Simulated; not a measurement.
## MgSc: elastic-constant calculation

MgSc (Pm-3m, 2 atoms in the cell), computed with DFT, PBEsol, PAW with the program's default frozen-core files, scalar-relativistic; elastic constants from stresses of strained cells, no spin polarisation.

The structure derives from a Materials Project entry. It belongs to a series of runs on one base structure; here: ions clamped, PAW files. Figures and captions count atoms from 1; the log counts them from 0 in places.

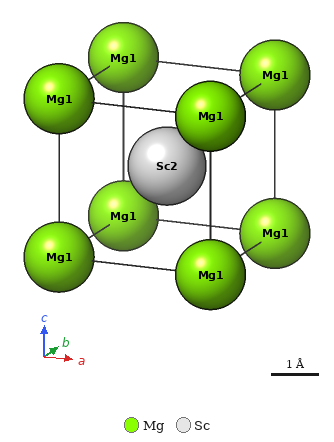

**Figure 1.** The structure as given in the input (spheres-only view of the cell of the calculation, seen slightly off an axis; atoms are numbered from 1 in the order of the input).

**Input**
```yaml
crystal:
  lattice:
    - [3.56425119712, 0.0, 0.0]
    - [0.0, 3.56425119712, 0.0]
    - [0.0, 0.0, 3.56425119712]
  atoms:
    - { symbol: Mg, position: [0.0, 0.0, 0.0] }
    - { symbol: Sc, position: [0.5, 0.5, 0.5] }
kpoints:
  mp_grid: { grid: [12, 12, 12] }
scf:
  occupations: { method: fermi_dirac, width: 0.1 }
hamiltonian:
  xc: pbesol
  pseudopotentials: { kind: paw }
elastic:
  mode: clamped_ion
  stencil: four_point
  amplitude: 0.005
```

Launched with:
```bash
dft run input.yaml --threads 1 --pin off --max-ram 2560MiB --backend cpu --events-out ev --progress --plain --runs-dir out
```

**The program's output**
```
Engine: dft, x86_64-unknown-linux-gnu
Pseudopotentials: kind: paw
Pseudopotential: Mg, paw, valence charge 10, recommended cutoff 420 eV (normal), Mg.paw
Pseudopotential: Sc, paw, valence charge 11, recommended cutoff 420 eV (normal), Sc.paw
Functional definition: PBEsol
  exchange = pbesol_x
  correlation = pbesol_c
Crystal: 2 atoms, lattice volume = 45.280 Å³
Basis set: ecut = 420 eV, 895 PW (Γ)
Bands: 15, of which v1, the nominal top of the filled ones, is band 11 counted from 1 (10 counted from 0)
Symmetry: 48 space group operations
Space group: Pm-3m (ITA 221), of the structure as read, at distance tolerance 3.6e-5 Å
k-points: 84 of 1728
Non-local potential: Mg, projectors of the file, l = 0: 3, l = 1: 2, l = 2: 1
Non-local potential: Sc, projectors of the file, l = 0: 3, l = 1: 2, l = 2: 3, l = 3: 1
PAW form: soft (Blöchl's): semilocal exchange-correlation on the pseudo side does not see the compensation charge
PAW frozen core: Mg, regenerated for the run's functional, and the local potential with it (the file was generated under x = pbe(κ = 0.804, μ = 0.2195149727645171), c = pbe(β = 0.06672455060314922))
PAW frozen core: Sc, regenerated for the run's functional, and the local potential with it (the file was generated under x = pbe(κ = 0.804, μ = 0.2195149727645171), c = pbe(β = 0.06672455060314922))
PAW one-centre angular grid: Mg, 110 points (default); XC on 64 Gauss nodes
PAW one-centre angular grid: Sc, 590 points (default); XC on 64 Gauss nodes
Initial density: superposition of atomic densities (neutral atoms: chi_scale 0, normalization atom), corrected by the library's trained network
Initial wavefunctions: pseudopotential atomic-orbital guess
Functional: x = pbesol(κ = 0.804, μ = 0.12345679012345678), c = pbesol(β = 0.046)
SCF iter   1: F=—  HF=-4023.526128 eV  |F-HF|=—  |Δ(HF+E_count)|=         —  Δρ=3.80e-3  dr2=5.88e-3  ethr=1.77e-3  ⟨swp⟩=5.0  Hψ=5537  notcnv=0
preconditioner: auto → none  [metal: Δε(μ)=0.001 eV  Ē_g=3.772 eV  σ=0.100 eV  W_gap=0.00  n_scr=6 (ndim 8)  ℏωp=12.3 eV  f_vac=0.000  D(μ)=2.34/eV (n_scr^D=26)  sad-step TF]
SCF iter   2: F=—  HF=-4023.523644 eV  |F-HF|=—  |Δ(HF+E_count)|=   2.48e-3  Δρ=2.24e-3  dr2=2.21e-3  ethr=2.80e-5  ⟨swp⟩=2.1  Hψ=2332  notcnv=0
SCF iter   3: F=—  HF=-4023.523032 eV  |F-HF|=—  |Δ(HF+E_count)|=   6.12e-4  Δρ=3.72e-4  dr2=2.94e-5  ethr=1.05e-5  ⟨swp⟩=2.0  Hψ=2059  notcnv=0
SCF iter   4: F=—  HF=-4023.523013 eV  |F-HF|=—  |Δ(HF+E_count)|=   1.90e-5  Δρ=1.98e-4  dr2=5.89e-6  ethr=1.40e-7  ⟨swp⟩=2.0  Hψ=2167  notcnv=0
SCF iter   5: F=—  HF=-4023.523006 eV  |F-HF|=—  |Δ(HF+E_count)|=   6.96e-6  Δρ=4.75e-5  dr2=6.59e-7  ethr=2.80e-8  ⟨swp⟩=2.1  Hψ=1849  notcnv=0
SCF iter   6: F=—  HF=-4023.523007 eV  |F-HF|=—  |Δ(HF+E_count)|=   4.09e-7  Δρ=1.26e-5  dr2=3.41e-8  ethr=3.14e-9  ⟨swp⟩=2.0  Hψ=2031  notcnv=0
SCF iter   7: F=—  HF=-4023.523007 eV  |F-HF|=—  |Δ(HF+E_count)|=   3.00e-8  Δρ=7.04e-7  dr2=2.42e-10  ethr=1.62e-10  ⟨swp⟩=2.0  Hψ=2176  notcnv=0
SCF iter   8: F=—  HF=-4023.523007 eV  |F-HF|=—  |Δ(HF+E_count)|=  3.68e-11  Δρ=3.95e-8  dr2=3.71e-13  ethr=1.15e-12  ⟨swp⟩=2.0  Hψ=2181  notcnv=0
SCF iter   9: F=-4023.523007 eV  HF=-4023.523007 eV  |F-HF|=1.36e-12  |Δ(HF+E_count)|=  4.55e-13  Δρ=3.36e-9  dr2=2.38e-15  ethr=1.00e-12  ⟨swp⟩=4.8  Hψ=4148  notcnv=0
SCF 1 converged in 9 iterations: F = -4023.523007 eV  dr2 = 2.38e-15
  greatest PAW one-centre occupation: 1.000 electrons in one spin orbital (limit 2), on the Mg atom at site 0 (counted from 0), in its partial waves of l = 0
Crystal: 2 atoms, lattice volume = 44.827 Å³
Basis set: ecut = 420 eV, 879 PW (Γ)
Symmetry: 16 space group operations
k-points: 196 of 1728
Initial density: handed on by an earlier stage of this run
Initial wavefunctions: those handed on with the density
iter 1 solved again at ethr=3.33e-7 eV; its pass at ethr=3.10e-3 eV (dr2=6.99e-5 eV) is discarded
SCF iter   1: F=—  HF=-4023.522105 eV  |F-HF|=—  |Δ(HF+E_count)|=         —  Δρ=2.62e-4  dr2=6.46e-5  ethr=3.33e-7  ⟨swp⟩=2.9  Hψ=17903  notcnv=0
preconditioner: auto → none  [metal: Δε(μ)=0.003 eV  Ē_g=3.761 eV  σ=0.100 eV  W_gap=0.01  n_scr=6 (ndim 8)  ℏωp=12.4 eV  f_vac=0.000  D(μ)=2.37/eV (n_scr^D=26)]
SCF iter   2: F=—  HF=-4023.522085 eV  |F-HF|=—  |Δ(HF+E_count)|=   2.08e-5  Δρ=9.63e-5  dr2=4.34e-6  ethr=3.07e-7  ⟨swp⟩=2.0  Hψ=3449  notcnv=0
SCF iter   3: F=—  HF=-4023.522083 eV  |F-HF|=—  |Δ(HF+E_count)|=   1.75e-6  Δρ=2.41e-5  dr2=2.30e-7  ethr=2.06e-8  ⟨swp⟩=2.0  Hψ=3354  notcnv=0
SCF iter   4: F=—  HF=-4023.522083 eV  |F-HF|=—  |Δ(HF+E_count)|=   4.22e-8  Δρ=3.85e-6  dr2=3.97e-9  ethr=1.10e-9  ⟨swp⟩=2.0  Hψ=3548  notcnv=0
SCF iter   5: F=—  HF=-4023.522083 eV  |F-HF|=—  |Δ(HF+E_count)|=   3.12e-9  Δρ=3.51e-7  dr2=3.08e-11  ethr=1.89e-11  ⟨swp⟩=2.0  Hψ=4975  notcnv=0
SCF iter   6: F=—  HF=-4023.522083 eV  |F-HF|=—  |Δ(HF+E_count)|=  9.55e-12  Δρ=9.36e-8  dr2=2.17e-12  ethr=1.47e-13 (applied; sched 1.00e-12)  ⟨swp⟩=2.0  Hψ=5132  notcnv=0
SCF iter   7: F=-4023.522083 eV  HF=-4023.522083 eV  |F-HF|=9.09e-13  |Δ(HF+E_count)|=  1.82e-12  Δρ=8.35e-9  dr2=1.96e-14  ethr=1.00e-12  ⟨swp⟩=3.0  Hψ=11956  notcnv=0
SCF 2 converged in 7 iterations: F = -4023.522083 eV  dr2 = 1.96e-14
Crystal: 2 atoms, lattice volume = 45.733 Å³
Basis set: ecut = 420 eV, 897 PW (Γ)
iter 1 solved again at ethr=1.39e-9 eV; its pass at ethr=3.10e-3 eV (dr2=2.92e-7 eV) is discarded
SCF iter   1: F=—  HF=-4023.522098 eV  |F-HF|=—  |Δ(HF+E_count)|=         —  Δρ=3.67e-5  dr2=2.93e-7  ethr=1.39e-9  ⟨swp⟩=2.8  Hψ=16358  notcnv=0
preconditioner: auto → none  [metal: Δε(μ)=0.009 eV  Ē_g=3.700 eV  σ=0.100 eV  W_gap=0.02  n_scr=6 (ndim 8)  ℏωp=12.3 eV  f_vac=0.000  D(μ)=2.39/eV (n_scr^D=26)]
SCF iter   2: F=—  HF=-4023.522097 eV  |F-HF|=—  |Δ(HF+E_count)|=   6.36e-7  Δρ=1.68e-5  dr2=2.13e-8  ethr=1.39e-9  ⟨swp⟩=2.0  Hψ=3497  notcnv=0
SCF iter   3: F=—  HF=-4023.522097 eV  |F-HF|=—  |Δ(HF+E_count)|=   1.79e-7  Δρ=4.52e-6  dr2=7.03e-10  ethr=1.01e-10  ⟨swp⟩=2.0  Hψ=3777  notcnv=0
SCF iter   4: F=—  HF=-4023.522097 eV  |F-HF|=—  |Δ(HF+E_count)|=   1.37e-8  Δρ=4.59e-7  dr2=2.55e-11  ethr=3.35e-12  ⟨swp⟩=2.0  Hψ=3703  notcnv=0
SCF iter   5: F=—  HF=-4023.522097 eV  |F-HF|=—  |Δ(HF+E_count)|=  1.20e-10  Δρ=3.59e-8  dr2=4.81e-13  ethr=1.21e-13 (applied; sched 1.00e-12)  ⟨swp⟩=2.0  Hψ=3739  notcnv=0
SCF iter   6: F=-4023.522097 eV  HF=-4023.522097 eV  |F-HF|=9.09e-13  |Δ(HF+E_count)|=  4.55e-13  Δρ=1.20e-8  dr2=1.50e-14  ethr=1.00e-12  ⟨swp⟩=4.5  Hψ=9508  notcnv=0
SCF 3 converged in 6 iterations: F = -4023.522097 eV  dr2 = 1.50e-14
Crystal: 2 atoms, lattice volume = 45.506 Å³
SCF iter   1: F=—  HF=-4023.522773 eV  |F-HF|=—  |Δ(HF+E_count)|=         —  Δρ=1.59e-5  dr2=2.37e-9  ethr=1.00e-12  ⟨swp⟩=9.2  Hψ=22741  notcnv=0
preconditioner: auto → none  [metal: Δε(μ)=0.005 eV  Ē_g=3.718 eV  σ=0.100 eV  W_gap=0.01  n_scr=6 (ndim 8)  ℏωp=12.3 eV  f_vac=0.000  D(μ)=2.39/eV (n_scr^D=26)]
SCF iter   2: F=—  HF=-4023.522773 eV  |F-HF|=—  |Δ(HF+E_count)|=   1.14e-7  Δρ=7.94e-6  dr2=5.95e-10  ethr=1.00e-12  ⟨swp⟩=2.1  Hψ=5220  notcnv=0
SCF iter   3: F=—  HF=-4023.522773 eV  |F-HF|=—  |Δ(HF+E_count)|=   3.79e-8  Δρ=3.98e-8  dr2=3.64e-13  ethr=1.00e-12  ⟨swp⟩=2.1  Hψ=3646  notcnv=0
SCF iter   4: F=-4023.522773 eV  HF=-4023.522773 eV  |F-HF|=9.09e-13  |Δ(HF+E_count)|=  4.55e-13  Δρ=9.61e-9  dr2=2.15e-14  ethr=1.00e-12  ⟨swp⟩=4.4  Hψ=9843  notcnv=0
SCF 4 converged in 4 iterations: F = -4023.522773 eV  dr2 = 2.15e-14
Crystal: 2 atoms, lattice volume = 45.053 Å³
SCF iter   1: F=—  HF=-4023.522782 eV  |F-HF|=—  |Δ(HF+E_count)|=         —  Δρ=5.57e-6  dr2=3.22e-10  ethr=1.00e-12  ⟨swp⟩=9.3  Hψ=23068  notcnv=0
preconditioner: auto → none  [metal: Δε(μ)=0.001 eV  Ē_g=3.749 eV  σ=0.100 eV  W_gap=0.00  n_scr=6 (ndim 8)  ℏωp=12.4 eV  f_vac=0.000  D(μ)=2.38/eV (n_scr^D=26)]
SCF iter   2: F=—  HF=-4023.522782 eV  |F-HF|=—  |Δ(HF+E_count)|=   2.31e-8  Δρ=2.78e-6  dr2=7.38e-11  ethr=1.00e-12  ⟨swp⟩=1.0  Hψ=4508  notcnv=0
SCF iter   3: F=—  HF=-4023.522782 eV  |F-HF|=—  |Δ(HF+E_count)|=   7.68e-9  Δρ=9.45e-8  dr2=2.55e-13  ethr=3.51e-13 (applied; sched 1.00e-12)  ⟨swp⟩=1.1  Hψ=3004  notcnv=0
SCF iter   4: F=-4023.522782 eV  HF=-4023.522782 eV  |F-HF|=0.00e0  |Δ(HF+E_count)|=  8.19e-12  Δρ=4.04e-9  dr2=4.22e-15  ethr=1.00e-12  ⟨swp⟩=4.5  Hψ=9656  notcnv=0
SCF 5 converged in 4 iterations: F = -4023.522782 eV  dr2 = 4.22e-15
Crystal: 2 atoms, lattice volume = 45.279 Å³
Symmetry: 8 space group operations
k-points: 301 of 1728
iter 1 solved again at ethr=1.77e-8 eV; its pass at ethr=3.10e-3 eV (dr2=3.73e-6 eV) is discarded
SCF iter   1: F=—  HF=-4023.522229 eV  |F-HF|=—  |Δ(HF+E_count)|=         —  Δρ=1.74e-4  dr2=7.13e-6  ethr=1.77e-8  ⟨swp⟩=3.0  Hψ=28728  notcnv=0
preconditioner: auto → none  [metal: Δε(μ)=0.010 eV  Ē_g=3.734 eV  σ=0.100 eV  W_gap=0.02  n_scr=6 (ndim 8)  ℏωp=12.3 eV  f_vac=0.000  D(μ)=2.38/eV (n_scr^D=26)]
SCF iter   2: F=—  HF=-4023.522228 eV  |F-HF|=—  |Δ(HF+E_count)|=   1.35e-6  Δρ=7.52e-5  dr2=1.24e-6  ethr=1.77e-8  ⟨swp⟩=2.1  Hψ=7133  notcnv=0
SCF iter   3: F=—  HF=-4023.522228 eV  |F-HF|=—  |Δ(HF+E_count)|=   7.79e-7  Δρ=9.43e-6  dr2=1.51e-8  ethr=5.90e-9  ⟨swp⟩=2.0  Hψ=7020  notcnv=0
SCF iter   4: F=—  HF=-4023.522228 eV  |F-HF|=—  |Δ(HF+E_count)|=   9.16e-9  Δρ=1.05e-6  dr2=7.34e-10  ethr=7.20e-11  ⟨swp⟩=2.3  Hψ=6177  notcnv=0
SCF iter   5: F=—  HF=-4023.522228 eV  |F-HF|=—  |Δ(HF+E_count)|=  2.16e-10  Δρ=2.01e-7  dr2=7.90e-12  ethr=3.50e-12  ⟨swp⟩=2.5  Hψ=6498  notcnv=0
SCF iter   6: F=—  HF=-4023.522228 eV  |F-HF|=—  |Δ(HF+E_count)|=  2.73e-12  Δρ=2.46e-8  dr2=1.03e-13  ethr=3.76e-14 (applied; sched 1.00e-12)  ⟨swp⟩=2.0  Hψ=7193  notcnv=0
SCF iter   7: F=-4023.522228 eV  HF=-4023.522228 eV  |F-HF|=0.00e0  |Δ(HF+E_count)|=  9.09e-13  Δρ=3.26e-9  dr2=3.98e-15  ethr=1.00e-12  ⟨swp⟩=4.0  Hψ=13953  notcnv=0
SCF 6 converged in 7 iterations: F = -4023.522228 eV  dr2 = 3.98e-15
iter 1 solved again at ethr=3.43e-9 eV; its pass at ethr=3.10e-3 eV (dr2=7.20e-7 eV) is discarded
SCF iter   1: F=—  HF=-4023.522229 eV  |F-HF|=—  |Δ(HF+E_count)|=         —  Δρ=3.98e-5  dr2=7.17e-7  ethr=3.43e-9  ⟨swp⟩=2.4  Hψ=23378  notcnv=0
preconditioner: auto → none  [metal: Δε(μ)=0.009 eV  Ē_g=3.734 eV  σ=0.100 eV  W_gap=0.02  n_scr=6 (ndim 8)  ℏωp=12.3 eV  f_vac=0.000  D(μ)=2.38/eV (n_scr^D=26)]
SCF iter   2: F=—  HF=-4023.522228 eV  |F-HF|=—  |Δ(HF+E_count)|=   3.34e-7  Δρ=1.48e-5  dr2=7.57e-8  ethr=3.41e-9  ⟨swp⟩=1.5  Hψ=4780  notcnv=0
SCF iter   3: F=—  HF=-4023.522228 eV  |F-HF|=—  |Δ(HF+E_count)|=   7.01e-8  Δρ=2.87e-6  dr2=1.65e-9  ethr=3.60e-10  ⟨swp⟩=2.0  Hψ=5295  notcnv=0
SCF iter   4: F=—  HF=-4023.522228 eV  |F-HF|=—  |Δ(HF+E_count)|=   2.98e-9  Δρ=6.68e-7  dr2=4.22e-11  ethr=7.87e-12  ⟨swp⟩=2.5  Hψ=7125  notcnv=0
SCF iter   5: F=—  HF=-4023.522228 eV  |F-HF|=—  |Δ(HF+E_count)|=  1.71e-10  Δρ=7.88e-8  dr2=7.54e-13  ethr=2.01e-13 (applied; sched 1.00e-12)  ⟨swp⟩=2.2  Hψ=7368  notcnv=0
SCF iter   6: F=-4023.522228 eV  HF=-4023.522228 eV  |F-HF|=4.55e-13  |Δ(HF+E_count)|=  9.09e-13  Δρ=7.85e-9  dr2=1.31e-14  ethr=1.00e-12  ⟨swp⟩=4.4  Hψ=14425  notcnv=0
SCF 7 converged in 6 iterations: F = -4023.522228 eV  dr2 = 1.31e-14
SCF iter   1: F=—  HF=-4023.522812 eV  |F-HF|=—  |Δ(HF+E_count)|=         —  Δρ=1.14e-5  dr2=1.21e-9  ethr=1.00e-12  ⟨swp⟩=9.1  Hψ=31943  notcnv=0
preconditioner: auto → none  [metal: Δε(μ)=0.009 eV  Ē_g=3.736 eV  σ=0.100 eV  W_gap=0.02  n_scr=6 (ndim 8)  ℏωp=12.3 eV  f_vac=0.000  D(μ)=2.38/eV (n_scr^D=26)]
SCF iter   2: F=—  HF=-4023.522812 eV  |F-HF|=—  |Δ(HF+E_count)|=   5.94e-8  Δρ=5.70e-6  dr2=3.03e-10  ethr=1.00e-12  ⟨swp⟩=2.0  Hψ=7523  notcnv=0
SCF iter   3: F=—  HF=-4023.522812 eV  |F-HF|=—  |Δ(HF+E_count)|=   1.98e-8  Δρ=4.27e-8  dr2=3.56e-13  ethr=1.00e-12  ⟨swp⟩=2.0  Hψ=5170  notcnv=0
SCF iter   4: F=-4023.522812 eV  HF=-4023.522812 eV  |F-HF|=4.55e-13  |Δ(HF+E_count)|=    0.00e0  Δρ=7.67e-9  dr2=1.43e-14  ethr=1.00e-12  ⟨swp⟩=4.6  Hψ=15227  notcnv=0
SCF 8 converged in 4 iterations: F = -4023.522812 eV  dr2 = 1.43e-14
SCF iter   1: F=—  HF=-4023.522812 eV  |F-HF|=—  |Δ(HF+E_count)|=         —  Δρ=1.14e-5  dr2=1.21e-9  ethr=1.00e-12  ⟨swp⟩=9.0  Hψ=32624  notcnv=0
SCF iter   2: F=—  HF=-4023.522812 eV  |F-HF|=—  |Δ(HF+E_count)|=   5.94e-8  Δρ=5.70e-6  dr2=3.03e-10  ethr=1.00e-12  ⟨swp⟩=2.0  Hψ=7550  notcnv=0
SCF iter   3: F=—  HF=-4023.522812 eV  |F-HF|=—  |Δ(HF+E_count)|=   1.98e-8  Δρ=4.51e-8  dr2=3.92e-13  ethr=1.00e-12  ⟨swp⟩=2.0  Hψ=5147  notcnv=0
SCF iter   4: F=-4023.522812 eV  HF=-4023.522812 eV  |F-HF|=4.55e-13  |Δ(HF+E_count)|=  4.55e-13  Δρ=7.58e-9  dr2=1.55e-14  ethr=1.00e-12  ⟨swp⟩=4.7  Hψ=15343  notcnv=0
SCF 9 converged in 4 iterations: F = -4023.522812 eV  dr2 = 1.55e-14
SCF converged after 9 iterations
Free energy (F): -4023.523007 eV
Harris-Foulkes:  -4023.523007 eV  (|F-HF|=1.36e-12)
Internal energy: -4023.446332 eV  (E = F + TS)
E sigma→0 (E₀):  -4023.484669 eV
Entropy (-TS):   -0.076675 eV (-38.337 meV/atom)
Fermi energy:    7.768402 eV
--- Per-component energies (eV) ---
  E_band       = -512.914713
  E_kinetic    = 335.274187
  E_local      = -2422.438125  (includes V_loc(G=0)·N_el)
  E_nonlocal   = 180.576384
  E_hartree    = 850.118333
  E_xc         = -131.395500
  E_vxc        = -164.905924  (∫ρ·V_xc dr)
  E_paw        = -1212.754862  (= ΣΔE_a)
  E_vpaw       = -141.657910  (= ΣTr[D̂ρ^β])
  E_aug_tail   = 0.000011  (compensation charges beyond the density's cutoff)
  E_ewald      = -1623.014648
  E_core_change = 0.187887  (= ΣΔE_core)
  E_smearing   = -0.076675  (= −TS)
  E_closure    = 0.000000  (closes the sum)
  Σ components = -4023.523007   (vs F -4023.523007, Δ=0.00e0)
--- Forces (eV/Å), atoms counted from 1 ---
  atom   1  Mg    -0.00000000     0.00000000     0.00000000
  atom   2  Sc     0.00000000     0.00000000     0.00000000
  max |Σ_I F_I| component: 4.27e-30 eV/Å
--- Stress (GPa, compression-positive) ---
       -0.005069       0.000000       0.000000
        0.000000      -0.005069       0.000000
        0.000000       0.000000      -0.005069
  P = ⅓ Tr σ = -0.0051 GPa (-0.051 kbar)
--- Band table (eV; the first three rows and the last of 84) ---
  k-point 0: bands = ["-66.8396", "-41.7421", "-33.7812", "-33.7812", "-33.7812", "-20.4145", "-20.4145", "-20.4145", "1.7273", "7.6328", "7.6328", "10.2371", "10.2371", "10.2371", "13.0554"]
  k-point 1: bands = ["-66.8396", "-41.7417", "-33.7815", "-33.7812", "-33.7812", "-20.4209", "-20.4140", "-20.4140", "1.8177", "7.6051", "7.6689", "10.1209", "10.1209", "10.2461", "12.6046"]
  k-point 2: bands = ["-66.8396", "-41.7405", "-33.7824", "-33.7811", "-33.7811", "-20.4383", "-20.4126", "-20.4126", "2.0857", "7.4647", "7.7708", "9.8517", "9.8517", "10.2710", "11.8161"]
  k-point 83: bands = ["-66.8391", "-41.7223", "-33.7853", "-33.7853", "-33.7853", "-20.4866", "-20.4866", "-20.4866", "6.7785", "6.7785", "6.7785", "10.7844", "10.7844", "10.7844", "10.9988"]
--- Elastic constants: 2 strain directions × 4 members + reference (group order 48) ---
  dense FFT box of the reference and of every strained cell: 25×25×25
  strains applied: 11, 23; error gains: componentwise 1.00 (the most a stress slope's error grows in a printed constant), spectral 1.73 (1 for all six strains in a standard setting)
  C = ∂σ_k/∂η_j (tension-positive GPa; Voigt order 11 22 33 23 13 12):
        64.876     44.616     44.616     -0.000     -0.000     -0.000
        44.616     64.876     44.616     -0.000     -0.000     -0.000
        44.616     44.616     64.876     -0.000     -0.000     -0.000
        -0.000     -0.000     -0.000     55.096      0.000      0.000
        -0.000      0.000      0.000     -0.000     55.096     -0.000
         0.000     -0.000      0.000      0.000      0.000     55.096
  reference stress σ⁰ (GPa):      0.005      0.005      0.005     -0.000     -0.000     -0.000
  C* (energy form; C + prestress term) asymmetry max|C*_kj − C*_jk| = 7.105e-15 GPa — a small one proves nothing (zero by symmetry where the batch's group is 432, −43m or m−3m); a large one is finite-difference/SCF noise where every solve meets its electron count
  moduli (Voigt/Reuss/Hill, GPa): K = 51.37/51.37/51.37   G = 37.11/19.85/28.48   E = 72.11   ν = 0.266
  mechanically stable: yes (min eigenvalue of sym C = 20.26 GPa)
  strain η (Voigt 11):  stress-route row diagonal C_11 = 64.88 GPa, energy-path curvature d²(F+E_count+ΔE)/dδ²/Ω₀ = 64.88 GPa
    cells at ±δ against ±2δ: C11 64.88 and 64.91 GPa, apart by 0.04 % of the column's largest entry
         δ    σ_11 (GPa)             F (eV)   n_scf  n_hpsi   n_pw
    -1.000e-2      -0.6666       -4023.5220829       7   53085    912
    -5.000e-3      -0.3250       -4023.5227820       4   43010    912
     5.000e-3       0.3238       -4023.5227730       4   44252    912
     1.000e-2       0.6315       -4023.5220969       6   43358    920
  strain η (Voigt 23):  stress-route row diagonal C_44 = 55.10 GPa, energy-path curvature d²(F+E_count+ΔE)/dδ²/Ω₀ = 55.09 GPa
    cells at ±δ against ±2δ: C44 55.09 and 55.07 GPa, apart by 0.03 % of the column's largest entry
         δ    σ_23 (GPa)             F (eV)   n_scf  n_hpsi   n_pw
    -1.000e-2      -0.5507       -4023.5222284       7   80970    912
    -5.000e-3      -0.2755       -4023.5228120       4   64930    912
     5.000e-3       0.2755       -4023.5228120       4   64149    912
     1.000e-2       0.5507       -4023.5222284       6   66639    912
```

**File elastic.tsv**
```
# convention: tension-positive GPa; Voigt order 11 22 33 23 13 12; engineering shear strains; stresses and constants hold the Pulay correction, whose part of sigma0, of c and of each member's stress the lines and columns named pulay_correction_..._gpa give (of
# sigma0_gpa = 5.0687363549e-3 5.0687363549e-3 5.0687363550e-3 -0.0000000000e0 -2.3161111831e-17 -5.7902779576e-17
# pulay_correction_sigma0_gpa = -7.3622517418e-3 -7.3622517418e-3 -7.3622517418e-3 -2.8272841590e-21 -2.8272841590e-21 -5.6545683180e-21
# c_energy_asymmetry_gpa = 7.1054273576e-15
# group_order = 48
# error_gain_componentwise = 1.0000000000e0	error_gain_spectral = 1.7320508076e0
# k_voigt_gpa = 5.1369571296e1	k_reuss_gpa = 5.1369571296e1	k_hill_gpa = 5.1369571296e1
# g_voigt_gpa = 3.7109665199e1	g_reuss_gpa = 1.9850603474e1	g_hill_gpa = 2.8480134337e1
# youngs_gpa = 7.2113443674e1	poisson = 2.6603060964e-1
# min_eigenvalue_gpa = 2.0260229574e1	stable = true
# k	c_k1_gpa	c_k2_gpa	c_k3_gpa	c_k4_gpa	c_k5_gpa	c_k6_gpa	c_energy_k1_gpa	c_energy_k2_gpa	c_energy_k3_gpa	c_energy_k4_gpa	c_energy_k5_gpa	c_energy_k6_gpa	pulay_correction_c_k1_gpa	pulay_correction_c_k2_gpa	pulay_correction_c_k3_gpa	pulay_correction_c_k4_gpa	pu
```

**Summary**

```json
{"quantity": "outcome", "value": "converged"}
{"quantity": "space group (tolerance 0.01 Å)", "value": "Pm-3m (221)"}
{"quantity": "electrons treated", "value": "21"}
{"quantity": "free energy", "value": "−4023.5230 eV"}
{"quantity": "Fermi energy", "value": "7.768 eV"}
{"quantity": "pressure", "value": "−0.01 GPa"}
{"quantity": "largest force (length of the vector)", "value": "under 0.001 eV/Å"}
{"quantity": "hardware", "value": "1 thread of AMD EPYC (Zen 5), 16 GiB of memory available, shared host"}
{"quantity": "wall time", "value": "24 s"}
{"quantity": "peak memory", "value": "0.53 GiB"}
```
